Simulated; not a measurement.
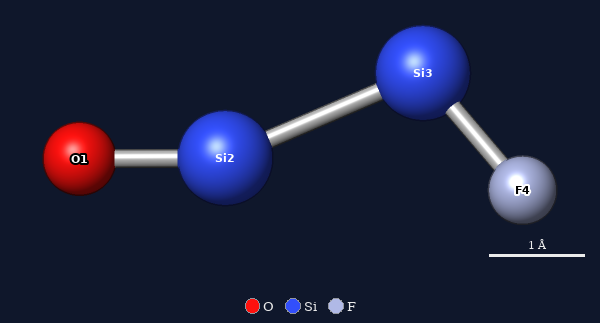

Fig. 1: The structure as given in the input (ball-and-stick view, seen at a tilt; atoms are numbered from 1 in the order of the input). Bond lengths as drawn: F–Si 1.67 Å, O–Si 1.54 Å and Si–Si 2.26 Å.

## Si2OF (charge −1): single-point calculation

- system: Si2OF, charge −1, SMILES [O-][Si]#[Si]F
- method: RKS PBE0-D4/def2-TZVPPD

The geometry is a minimum found at another level. The geometry comes from this level: PBE0-D4/def2-TZVPD.

## Input file
```yaml
crystal:
  periodic: [false, false, false]
  atoms:
    - {symbol: O, position_ang: [-2.170391, 0.985570, 0.637026]}
    - {symbol: Si, position_ang: [-0.845824, 0.292763, 0.256240]}
    - {symbol: Si, position_ang: [1.302576, 0.169983, -0.448595]}
    - {symbol: F, position_ang: [1.713639, -1.448317, -0.444671]}
basis:
  gaussian: {orbitals: "def2-TZVPPD.json"}
total_charge: -1
hamiltonian: {xc: pbe0, dispersion: d4}
output: {orbitals: {seedname: orbitals}}
```

Hardware: 2 threads of Arm Neoverse V1, 95 GiB of memory available, shared host.

Launch command:
```bash
dft run in.yaml --threads 2 --pin off --events-out ev --progress --plain --max-ram 4352MiB
```

## The program's output
```
Functional definition: PBE0
  name "PBE0"
  cite "Adamo & Barone, J. Chem. Phys. 110, 6158 (1999) doi:10.1063/1.478522"
  cite "Perdew, Burke & Ernzerhof, Phys. Rev. Lett. 77, 3865 (1996) doi:10.1103/PhysRevLett.77.3865"
  parent pbe
  parameter a = 0.25
  parameter kappa = 0.804
  parameter beta = 0.06672455060314922
  exchange = (1 - a)*pbe_x(kappa = kappa, mu = beta*pi^2/3) + a*exact_x
  correlation = pbe_c(beta = beta)
1025 factors; their error is unknown
mean field evaluation 1: about -20508.9303 eV, gradient 3.8e1 eV
mean field evaluation 2: about -20473.8535 eV, gradient 1.3e2 eV
mean field evaluation 4: about -20511.5355 eV, gradient 1.0e1 eV
mean field evaluation 8: about -20511.7400 eV, gradient 4.7e-2 eV
mean field -20511.79470808 eV, -753.7945521283 hartree, gradient 6.8e-5 eV, S^2 0.000000; 0 other end points of the search recorded, 0 dependent functions left out
reference -20511.79474303 eV, -753.7945534123 hartree; 23, 23 occupied and 153, 153 virtual orbitals, 1025 factors
Total energy: -20511.89379907 eV, -753.7981936547 hartree
```

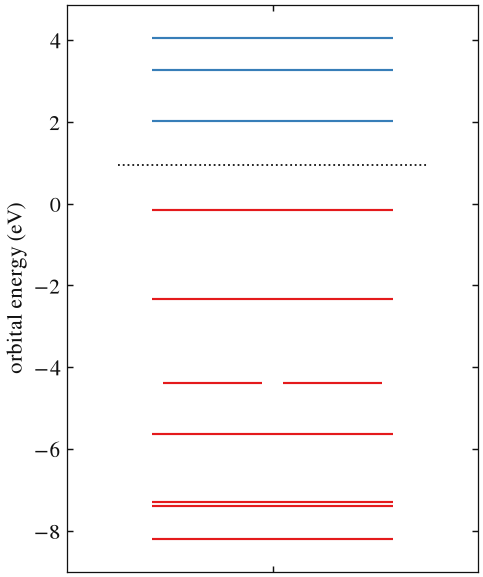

Fig. 2: Orbital energies near the frontier; the dotted line parts filled from empty levels, and levels within 0.02 eV of each other stand side by side. Highest filled −0.15 eV, lowest empty 2.03 eV, 2.18 eV apart.

## Summary

```json
{"quantity": "outcome", "value": "converged"}
{"quantity": "total energy", "value": "−20511.8938 eV"}
{"quantity": "mean-field energy", "value": "−20511.7947 eV"}
{"quantity": "dispersion energy", "value": "−0.0991 eV"}
{"quantity": "SCF solution under orbital rotations", "value": "stable"}
{"quantity": "HOMO", "value": "−0.15 eV"}
{"quantity": "LUMO", "value": "2.03 eV"}
{"quantity": "wall time", "value": "3.3 s (CPU time 6 s)"}
{"quantity": "peak memory", "value": "0.37 GiB"}
```
